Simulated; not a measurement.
# ThIn₃: electron bands

ThIn₃ (space group Pm3̄m, No. 221); a = 4.960 Å. The plot shows bands calculated with the LDA functional (a plane-wave cutoff of 420 eV and 8 × 8 × 8 k-points). Zero is the Fermi level.

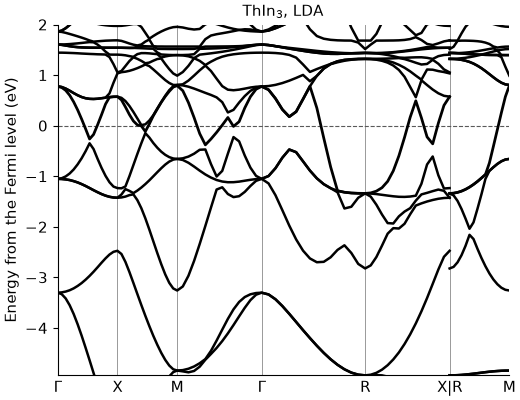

There is no gap: one band passes through the Fermi level on the path. It runs from −1.34 eV at R to 0.79 eV at M. The run leaves out spin–orbit coupling, which for Th and In splits and shifts bands noticeably.

Measured cost: 17 s on 2 threads of Arm Neoverse V2, shared host (SCF, bands and DOS, LDA, ThIn3, 4 atoms, k-mesh 8×8×8, cutoff 420 eV, dense mesh 12×12×12).
